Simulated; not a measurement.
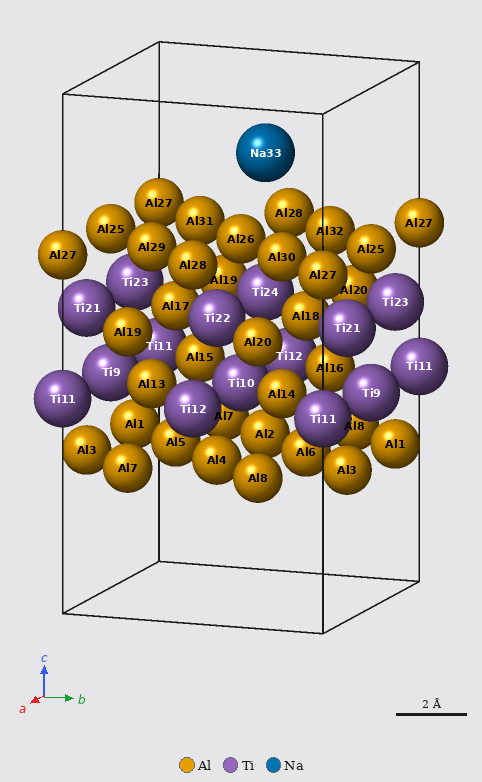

*The input geometry (spheres-only view of the cell of the calculation, with the vacuum cut short, seen slightly off an axis; atoms are numbered from 1 in the order of the input). An atom can appear more than once, as a periodic image.*

Run report: NaTi8Al24, geometry relaxation (part 1 of 3)

System: NaTi8Al24 (slab, 33 atoms in the cell).
Method: DFT PBE, scalar-relativistic, plane waves, PAW, no spin polarisation.

The structure derives from an entry of the Crystallography Open Database. The input holds or restrains some coordinates. Forces given for the steps count only the free coordinates. It belongs to a series of runs on one base structure; here: Na put near a top Ti site. Figures and captions count atoms from 1; the log counts them from 0 in places.

### What the program printed
```
Engine: dft, x86_64-unknown-linux-gnu
Pseudopotentials: kind: paw
Pseudopotential: Al, paw, valence charge 3, recommended cutoff 420 eV (normal), Al.paw
Pseudopotential: Ti, paw, valence charge 12, recommended cutoff 420 eV (normal), Ti.paw
Pseudopotential: Na, paw, valence charge 9, recommended cutoff 420 eV (normal), Na.paw
Functional definition: PBE
  parameter kappa = 0.804
  parameter beta = 0.06672455060314922
  exchange = pbe_x(kappa = kappa, mu = beta*pi^2/3)
  correlation = pbe_c(beta = beta)
Crystal: 33 atoms, lattice volume = 1581.068 Å³
Basis set: ecut = 420 eV, 30887 PW (Γ), exchange–correlation on 108×108×360 points (8 copies of the dense FFT grid, shifted against one another)
Bands: 122, of which v1, the nominal top of the filled ones, is band 89 counted from 1 (88 counted from 0)
Symmetry: 1 space group operations
Space group: P1 (ITA 1), of the structure as read, at distance tolerance 1.2e-4 Å
k-points: 10 of 16 (time reversal used)
Non-local potential: Al, projectors of the file, l = 0: 2, l = 1: 2, l = 2: 1
Non-local potential: Ti, projectors of the file, l = 0: 3, l = 1: 2, l = 2: 3, l = 3: 1
Non-local potential: Na, projectors of the file, l = 0: 3, l = 1: 2, l = 2: 1
PAW form: soft (Blöchl's): semilocal exchange-correlation on the pseudo side does not see the compensation charge
PAW one-centre angular grid: Al, 110 points (default); XC on 64 Gauss nodes
PAW one-centre angular grid: Ti, 590 points (default); XC on 64 Gauss nodes
PAW one-centre angular grid: Na, 110 points (default); XC on 64 Gauss nodes
Initial density: superposition of atomic densities (neutral atoms: chi_scale 0, normalization atom), corrected by the library's trained network
Initial wavefunctions: pseudopotential atomic-orbital guess
Functional: x = pbe(κ = 0.804, μ = 0.2195149727645171), c = pbe(β = 0.06672455060314922)
SCF iter   1: F=—  HF=-34384.497722 eV  |F-HF|=—  |Δ(HF+E_count)|=         —  Δρ=2.34e-3  dr2=8.27e-1  ethr=1.77e-3  p=0.370 e·Å  D=4.23e-2 V/Å  ΔV_dip=-1.06 eV  dr2_dipole=3.47e-1  V_vac-E_F(+/−)=3.12/4.19 eV  ⟨swp⟩=9.7  Hψ=6556  notcnv=0
efield: sawtooth ramp at fractional position 0.9842 (placed from the atoms, in the widest stretch of the axis that holds none; the zero of the levels goes with the place), width 0.0400; the density the first Hamiltonian is built on has a dipole p = 0.370 e·Å; the dipole correction subtracts the counter field D = 4.23e-2 V/Å, which shifts the + side's vacuum level by -1.06 eV against the − side's; the planar-averaged density in the ramp window peaks in size at 1.2e-5 e/Å³
preconditioner: auto → LDOS  [metal: Δε(μ)=0.032 eV  Ē_g=4.605 eV  σ=0.100 eV  W_gap=0.18  n_scr=194 (ndim 8)  ℏωp=9.6 eV  f_vac=0.559  D(μ)=17.43/eV (n_scr^D=74)  β→1.0]
SCF iter   2: F=—  HF=-34384.471693 eV  |F-HF|=—  |Δ(HF+E_count)|=   2.60e-2  Δρ=7.53e-4  dr2=1.95e-2  ethr=4.67e-4  p=0.460 e·Å  D=5.26e-2 V/Å  ΔV_dip=-1.32 eV  dr2_dipole=1.42e-4  V_vac-E_F(+/−)=2.97/4.29 eV  ⟨swp⟩=2.0  Hψ=1553  notcnv=0  defer=204
SCF iter   3: F=—  HF=-34384.472562 eV  |F-HF|=—  |Δ(HF+E_count)|=   8.70e-4  Δρ=2.92e-4  dr2=1.73e-3  ethr=1.10e-5  p=0.473 e·Å  D=5.42e-2 V/Å  ΔV_dip=-1.36 eV  dr2_dipole=9.82e-5  V_vac-E_F(+/−)=2.95/4.31 eV  ⟨swp⟩=2.8  Hψ=1921  notcnv=0  defer=204
SCF iter   4: F=—  HF=-34384.473419 eV  |F-HF|=—  |Δ(HF+E_count)|=   8.57e-4  Δρ=6.78e-5  dr2=1.14e-4  ethr=9.76e-7  p=0.477 e·Å  D=5.46e-2 V/Å  ΔV_dip=-1.37 eV  dr2_dipole=3.71e-6  V_vac-E_F(+/−)=2.95/4.32 eV  ⟨swp⟩=2.6  Hψ=1835  notcnv=0  defer=187
SCF iter   5: F=—  HF=-34384.473447 eV  |F-HF|=—  |Δ(HF+E_count)|=   2.77e-5  Δρ=3.02e-5  dr2=2.89e-5  ethr=6.43e-8  p=0.479 e·Å  D=5.48e-2 V/Å  ΔV_dip=-1.37 eV  dr2_dipole=5.60e-7  V_vac-E_F(+/−)=2.95/4.32 eV  ⟨swp⟩=2.9  Hψ=1947  notcnv=0  defer=187
SCF iter   6: F=-34384.473448 eV  HF=-34384.473449 eV  |F-HF|=8.21e-7  |Δ(HF+E_count)|=   2.57e-6  Δρ=8.93e-6  dr2=2.25e-6  ethr=5.65e-9  p=0.479 e·Å  D=5.48e-2 V/Å  ΔV_dip=-1.38 eV  dr2_dipole=2.12e-7  V_vac-E_F(+/−)=2.95/4.32 eV  ⟨swp⟩=29.4  Hψ=13912  notcnv=0
SCF 1 converged in 6 iterations: F = -34384.473448 eV  dr2 = 2.25e-6
  greatest PAW one-centre occupation: 0.999 electrons in one spin orbital (limit 2), on the Na atom at site 32 (counted from 0), in its partial waves of l = 0
relax step   1: F+E_penalty+E_count = -34384.47344846 eV  Δ(F+E_penalty+E_count) = +0.000e0 eV  max|allowed force component| = 7.424e-1 eV/Å  Δτ_max = 0.0000 Å  (6 SCF iters, dr2 threshold 1.00e-5 eV, accepted)
Initial density: handed on by an earlier stage of this run
Initial wavefunctions: those handed on with the density
iter 1 solved again at ethr=2.44e-4 eV; its pass at ethr=3.10e-3 eV (dr2=4.33e-1 eV) is discarded
SCF iter   1: F=—  HF=-34384.598762 eV  |F-HF|=—  |Δ(HF+E_count)|=         —  Δρ=2.35e-3  dr2=4.24e-1  ethr=2.44e-4  p=0.479 e·Å  D=5.48e-2 V/Å  ΔV_dip=-1.38 eV  dr2_dipole=3.50e-2  V_vac-E_F(+/−)=2.96/4.34 eV  ⟨swp⟩=1.0  Hψ=3568  notcnv=0  defer=206
efield: sawtooth ramp at fractional position 0.9842 (handed on by an earlier solve), width 0.0400; the density the first Hamiltonian is built on has a dipole p = 0.479 e·Å; the dipole correction subtracts the counter field D = 5.48e-2 V/Å, which shifts the + side's vacuum level by -1.38 eV against the − side's; the planar-averaged density in the ramp window peaks in size at 9.4e-7 e/Å³
preconditioner: auto → LDOS  [metal: Δε(μ)=0.051 eV  Ē_g=4.590 eV  σ=0.100 eV  W_gap=0.28  n_scr=194 (ndim 8)  ℏωp=9.6 eV  f_vac=0.559  D(μ)=16.39/eV (n_scr^D=74)  β→1.0]
SCF iter   2: F=—  HF=-34384.567405 eV  |F-HF|=—  |Δ(HF+E_count)|=   3.14e-2  Δρ=9.57e-4  dr2=5.74e-2  ethr=2.40e-4  p=0.528 e·Å  D=6.04e-2 V/Å  ΔV_dip=-1.52 eV  dr2_dipole=1.78e-3  V_vac-E_F(+/−)=2.81/4.33 eV  ⟨swp⟩=2.1  Hψ=1384  notcnv=0  defer=206
SCF iter   3: F=—  HF=-34384.562733 eV  |F-HF|=—  |Δ(HF+E_count)|=   4.67e-3  Δρ=2.13e-4  dr2=3.51e-3  ethr=3.24e-5  p=0.525 e·Å  D=6.01e-2 V/Å  ΔV_dip=-1.51 eV  dr2_dipole=1.98e-4  V_vac-E_F(+/−)=2.82/4.33 eV  ⟨swp⟩=2.0  Hψ=1497  notcnv=0  defer=206
SCF iter   4: F=—  HF=-34384.563256 eV  |F-HF|=—  |Δ(HF+E_count)|=   5.23e-4  Δρ=5.06e-5  dr2=8.25e-5  ethr=1.98e-6  p=0.531 e·Å  D=6.08e-2 V/Å  ΔV_dip=-1.52 eV  dr2_dipole=2.36e-6  V_vac-E_F(+/−)=2.81/4.33 eV  ⟨swp⟩=2.2  Hψ=1818  notcnv=0  defer=208
SCF iter   5: F=-34384.563272 eV  HF=-34384.563271 eV  |F-HF|=1.02e-6  |Δ(HF+E_count)|=   1.46e-5  Δρ=1.37e-5  dr2=5.09e-6  ethr=1.95e-8  p=0.533 e·Å  D=6.10e-2 V/Å  ΔV_dip=-1.53 eV  dr2_dipole=9.88e-8  V_vac-E_F(+/−)=2.80/4.33 eV  ⟨swp⟩=27.5  Hψ=14235  notcnv=0
SCF 2 converged in 5 iterations: F = -34384.563272 eV  dr2 = 5.09e-6
relax step   2: F+E_penalty+E_count = -34384.56327162 eV  Δ(F+E_penalty+E_count) = -8.982e-2 eV  max|allowed force component| = 2.775e-1 eV/Å  Δτ_max = 0.1219 Å  (5 SCF iters, dr2 threshold 3.44e-5 eV, accepted)
SCF iter   1: F=—  HF=-34384.588564 eV  |F-HF|=—  |Δ(HF+E_count)|=         —  Δρ=1.03e-3  dr2=5.87e-2  ethr=1.12e-3  p=0.533 e·Å  D=6.10e-2 V/Å  ΔV_dip=-1.53 eV  dr2_dipole=4.38e-4  V_vac-E_F(+/−)=2.79/4.32 eV  ⟨swp⟩=3.7  Hψ=2143  notcnv=0  defer=177
efield: sawtooth ramp at fractional position 0.9842 (handed on by an earlier solve), width 0.0400; the density the first Hamiltonian is built on has a dipole p = 0.533 e·Å; the dipole correction subtracts the counter field D = 6.10e-2 V/Å, which shifts the + side's vacuum level by -1.53 eV against the − side's; the planar-averaged density in the ramp window peaks in size at 7.2e-7 e/Å³
preconditioner: auto → LDOS  [metal: Δε(μ)=0.026 eV  Ē_g=4.583 eV  σ=0.100 eV  W_gap=0.14  n_scr=194 (ndim 8)  ℏωp=9.6 eV  f_vac=0.557  D(μ)=17.83/eV (n_scr^D=74)  β→1.0]
SCF iter   2: F=—  HF=-34384.585414 eV  |F-HF|=—  |Δ(HF+E_count)|=   3.15e-3  Δρ=3.52e-4  dr2=5.09e-3  ethr=3.32e-5  p=0.555 e·Å  D=6.35e-2 V/Å  ΔV_dip=-1.59 eV  dr2_dipole=4.94e-5  V_vac-E_F(+/−)=2.74/4.33 eV  ⟨swp⟩=2.2  Hψ=1822  notcnv=0  defer=181
SCF iter   3: F=—  HF=-34384.585144 eV  |F-HF|=—  |Δ(HF+E_count)|=   2.69e-4  Δρ=1.14e-4  dr2=7.02e-4  ethr=2.87e-6  p=0.559 e·Å  D=6.40e-2 V/Å  ΔV_dip=-1.60 eV  dr2_dipole=2.36e-5  V_vac-E_F(+/−)=2.73/4.33 eV  ⟨swp⟩=2.0  Hψ=1776  notcnv=0  defer=181
SCF iter   4: F=—  HF=-34384.586014 eV  |F-HF|=—  |Δ(HF+E_count)|=   8.70e-4  Δρ=3.33e-5  dr2=3.50e-5  ethr=3.97e-7  p=0.561 e·Å  D=6.42e-2 V/Å  ΔV_dip=-1.61 eV  dr2_dipole=7.85e-9  V_vac-E_F(+/−)=2.72/4.33 eV  ⟨swp⟩=2.1  Hψ=1731  notcnv=0  defer=181
SCF iter   5: F=-34384.586014 eV  HF=-34384.586014 eV  |F-HF|=1.48e-7  |Δ(HF+E_count)|=   1.99e-7  Δρ=7.94e-6  dr2=2.22e-6  ethr=2.72e-9  p=0.562 e·Å  D=6.43e-2 V/Å  ΔV_dip=-1.61 eV  dr2_dipole=3.21e-9  V_vac-E_F(+/−)=2.72/4.33 eV  ⟨swp⟩=26.7  Hψ=13661  notcnv=0
SCF 3 converged in 5 iterations: F = -34384.586014 eV  dr2 = 2.22e-6
relax step   3: F+E_penalty+E_count = -34384.58601423 eV  Δ(F+E_penalty+E_count) = -2.274e-2 eV  max|allowed force component| = 5.375e-2 eV/Å  Δτ_max = 0.1157 Å  (5 SCF iters, dr2 threshold 4.81e-6 eV, accepted)
SCF iter   1: F=—  HF=-34384.586744 eV  |F-HF|=—  |Δ(HF+E_count)|=         —  Δρ=2.89e-4  dr2=6.22e-3  ethr=2.60e-5  p=0.562 e·Å  D=6.43e-2 V/Å  ΔV_dip=-1.61 eV  dr2_dipole=6.68e-4  V_vac-E_F(+/−)=2.72/4.33 eV  ⟨swp⟩=2.1  Hψ=2058  notcnv=0  defer=137
efield: sawtooth ramp at fractional position 0.9842 (handed on by an earlier solve), width 0.0400; the density the first Hamiltonian is built on has a dipole p = 0.562 e·Å; the dipole correction subtracts the counter field D = 6.43e-2 V/Å, which shifts the + side's vacuum level by -1.61 eV against the − side's; the planar-averaged density in the ramp window peaks in size at 9.3e-7 e/Å³
preconditioner: auto → LDOS  [metal: Δε(μ)=0.035 eV  Ē_g=4.577 eV  σ=0.100 eV  W_gap=0.19  n_scr=194 (ndim 8)  ℏωp=9.6 eV  f_vac=0.557  D(μ)=17.47/eV (n_scr^D=74)  β→1.0]
SCF iter   2: F=—  HF=-34384.586323 eV  |F-HF|=—  |Δ(HF+E_count)|=   4.21e-4  Δρ=9.69e-5  dr2=4.25e-4  ethr=3.51e-6  p=0.568 e·Å  D=6.50e-2 V/Å  ΔV_dip=-1.63 eV  dr2_dipole=3.21e-6  V_vac-E_F(+/−)=2.70/4.33 eV  ⟨swp⟩=1.6  Hψ=1444  notcnv=0  defer=136
SCF iter   3: F=—  HF=-34384.586329 eV  |F-HF|=—  |Δ(HF+E_count)|=   6.16e-6  Δρ=3.18e-5  dr2=4.04e-5  ethr=2.40e-7  p=0.569 e·Å  D=6.51e-2 V/Å  ΔV_dip=-1.63 eV  dr2_dipole=1.47e-6  V_vac-E_F(+/−)=2.70/4.33 eV  ⟨swp⟩=2.0  Hψ=1785  notcnv=0  defer=136
SCF iter   4: F=—  HF=-34384.587273 eV  |F-HF|=—  |Δ(HF+E_count)|=   9.43e-4  Δρ=9.06e-6  dr2=2.77e-6  ethr=2.28e-8  p=0.569 e·Å  D=6.52e-2 V/Å  ΔV_dip=-1.63 eV  dr2_dipole=9.53e-8  V_vac-E_F(+/−)=2.70/4.33 eV  ⟨swp⟩=2.3  Hψ=1816  notcnv=0  defer=136
SCF iter   5: F=—  HF=-34384.587273 eV  |F-HF|=—  |Δ(HF+E_count)|=   7.75e-7  Δρ=2.50e-6  dr2=2.15e-7  ethr=1.56e-9  p=0.570 e·Å  D=6.52e-2 V/Å  ΔV_dip=-1.64 eV  dr2_dipole=1.14e-8  V_vac-E_F(+/−)=2.70/4.33 eV  ⟨swp⟩=3.0  Hψ=1840  notcnv=0  defer=136
SCF iter   6: F=-34384.587274 eV  HF=-34384.587274 eV  |F-HF|=1.44e-8  |Δ(HF+E_count)|=   1.56e-7  Δρ=8.63e-7  dr2=2.84e-8  ethr=5.65e-11  p=0.570 e·Å  D=6.52e-2 V/Å  ΔV_dip=-1.64 eV  dr2_dipole=2.51e-10  V_vac-E_F(+/−)=2.70/4.33 eV  ⟨swp⟩=22.5  Hψ=10234  notcnv=0
SCF 4 converged in 6 iterations: F = -34384.587274 eV  dr2 = 2.84e-8
relax step   4: F+E_penalty+E_count = -34384.58727353 eV  Δ(F+E_penalty+E_count) = -1.259e-3 eV  max|allowed force component| = 2.648e-2 eV/Å  Δτ_max = 0.0354 Å  (6 SCF iters, accepted)
SCF iter   1: F=—  HF=-34384.586642 eV  |F-HF|=—  |Δ(HF+E_count)|=         —  Δρ=1.14e-4  dr2=8.35e-4  ethr=2.99e-6  p=0.570 e·Å  D=6.52e-2 V/Å  ΔV_dip=-1.64 eV  dr2_dipole=2.37e-5  V_vac-E_F(+/−)=2.70/4.33 eV  ⟨swp⟩=2.0  Hψ=1964  notcnv=0  defer=18
efield: sawtooth ramp at fractional position 0.9842 (handed on by an earlier solve), width 0.0400; the density the first Hamiltonian is built on has a dipole p = 0.570 e·Å; the dipole correction subtracts the counter field D = 6.52e-2 V/Å, which shifts the + side's vacuum level by -1.64 eV against the − side's; the planar-averaged density in the ramp window peaks in size at 9.5e-7 e/Å³
preconditioner: auto → LDOS  [metal: Δε(μ)=0.032 eV  Ē_g=4.577 eV  σ=0.100 eV  W_gap=0.18  n_scr=194 (ndim 8)  ℏωp=9.6 eV  f_vac=0.557  D(μ)=17.53/eV (n_scr^D=74)  β→1.0]
SCF iter   2: F=—  HF=-34384.586569 eV  |F-HF|=—  |Δ(HF+E_count)|=   7.31e-5  Δρ=3.94e-5  dr2=8.12e-5  ethr=4.72e-7  p=0.571 e·Å  D=6.54e-2 V/Å  ΔV_dip=-1.64 eV  dr2_dipole=1.60e-6  V_vac-E_F(+/−)=2.69/4.33 eV  ⟨swp⟩=1.9  Hψ=1597  notcnv=0  defer=18
SCF iter   3: F=—  HF=-34384.587525 eV  |F-HF|=—  |Δ(HF+E_count)|=   9.57e-4  Δρ=1.23e-5  dr2=7.52e-6  ethr=4.59e-8  p=0.571 e·Å  D=6.54e-2 V/Å  ΔV_dip=-1.64 eV  dr2_dipole=2.20e-10  V_vac-E_F(+/−)=2.69/4.33 eV  ⟨swp⟩=2.0  Hψ=1783  notcnv=0  defer=18
SCF iter   4: F=—  HF=-34384.587525 eV  |F-HF|=—  |Δ(HF+E_count)|=   2.51e-7  Δρ=3.64e-6  dr2=4.32e-7  ethr=4.25e-9  p=0.572 e·Å  D=6.54e-2 V/Å  ΔV_dip=-1.64 eV  dr2_dipole=3.62e-9  V_vac-E_F(+/−)=2.69/4.33 eV  ⟨swp⟩=2.3  Hψ=1847  notcnv=0  defer=18
SCF iter   5: F=-34384.587525 eV  HF=-34384.587525 eV  |F-HF|=1.48e-8  |Δ(HF+E_count)|=   1.30e-7  Δρ=9.23e-7  dr2=2.61e-8  ethr=5.65e-11  p=0.572 e·Å  D=6.54e-2 V/Å  ΔV_dip=-1.64 eV  dr2_dipole=6.89e-11  V_vac-E_F(+/−)=2.69/4.33 eV  ⟨swp⟩=18.5  Hψ=9708  notcnv=0
SCF 5 converged in 5 iterations: F = -34384.587525 eV  dr2 = 2.61e-8
relax step   5: F+E_penalty+E_count = -34384.58752504 eV  Δ(F+E_penalty+E_count) = -2.515e-4 eV  max|allowed force component| = 2.541e-3 eV/Å  Δτ_max = 0.0081 Å  (5 SCF iters, accepted)
```

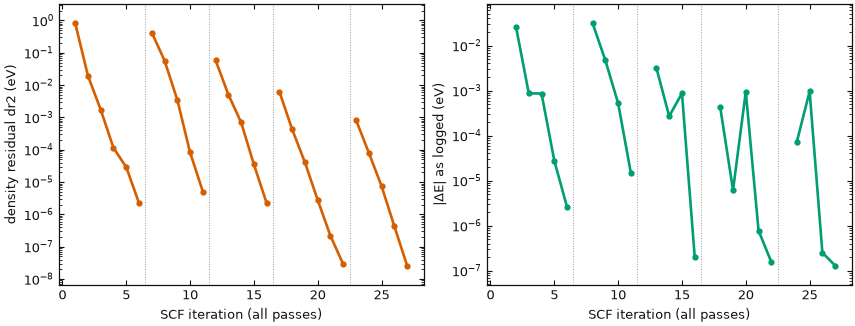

*Convergence of the self-consistent field: density residual dr2 and size of the energy change against the SCF iteration. The dotted lines part the SCF passes of the relaxation: geometry steps, rejected trials and re-solves on a re-selected basis.*

The 5 passes take 5 to 6 iterations each, 27 in all.

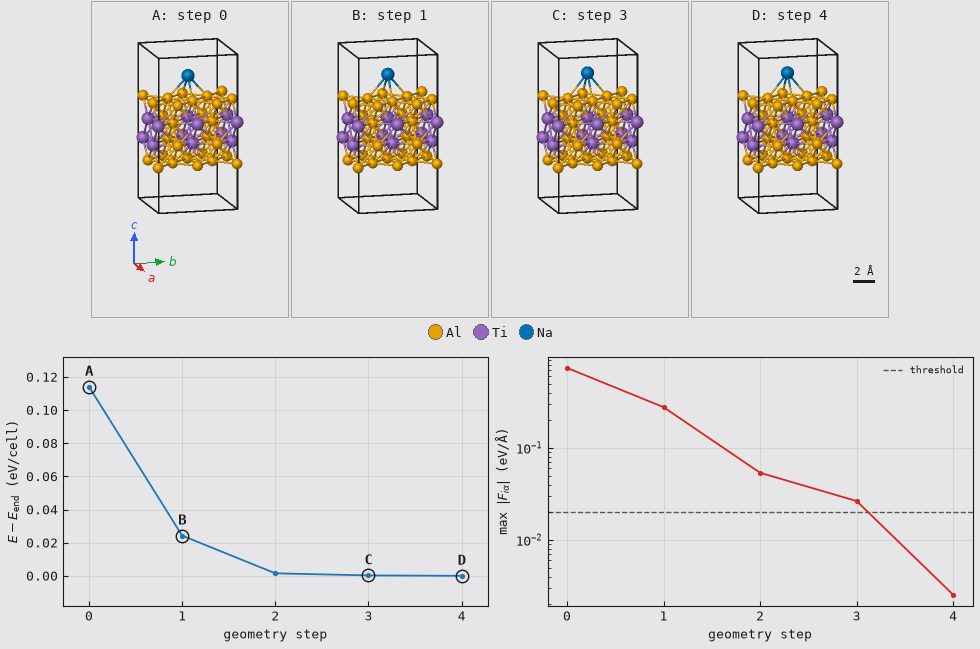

*Frames of the restrained relaxation (ball-and-stick view of the cell of the calculation, with the vacuum cut short (origin shifted), seen slightly off an axis) above the curves, on which the letters mark them (the first geometry is step 0 here and step 1 in the log).*

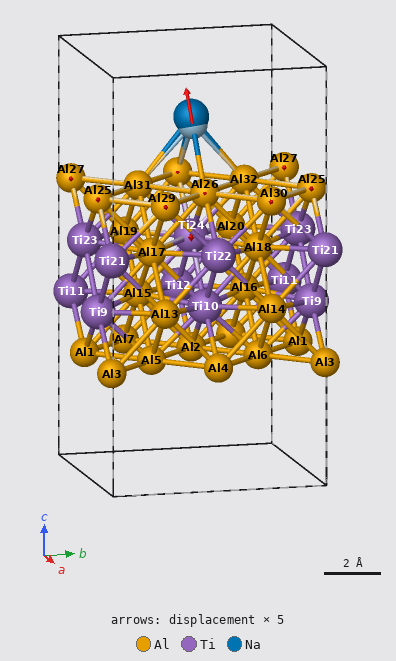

*Start (faint) and end (solid) with the displacements as red arrows, magnified 5 times (ball-and-stick view of the cell of the calculation, with the vacuum cut short (origin shifted), seen slightly off an axis).*

After 4 geometry steps the energy has fallen by 0.114 eV per cell of the calculation. The largest force component goes from 0.74 to 0.0025 eV/Å. The atom that moves furthest is Na33 (0.27 Å). By element the largest moves are Na 0.27 Å, Ti 0.06 Å, Al 0.04 Å. The cell stays as it was. Distances before and after: Al26–Na33 2.883 → 3.138 Å, Al32–Na33 2.923 → 3.147 Å, Al31–Na33 2.971 → 3.148 Å, Al28–Na33 2.964 → 3.140 Å. Among the angles that change: Al31–Na33–Al32 85.7° → 78.6°, Al26–Na33–Al28 84.5° → 77.6°, Al26–Na33–Al32 57.8° → 52.9°. (Atoms are counted from 1 in the order of the input.)

The PBE relaxation behind this (33 atoms in its input) took 88 s on 4 threads of AMD EPYC 9R45 (Zen 5), with a peak memory of 4.3 GiB. The command was `dft run input.yaml --threads 4 --pin off --max-ram 10240MiB --backend cpu --events-out ev --progress --plain --runs-dir out`. The host was shared, so the time is rough. The program was a development build.
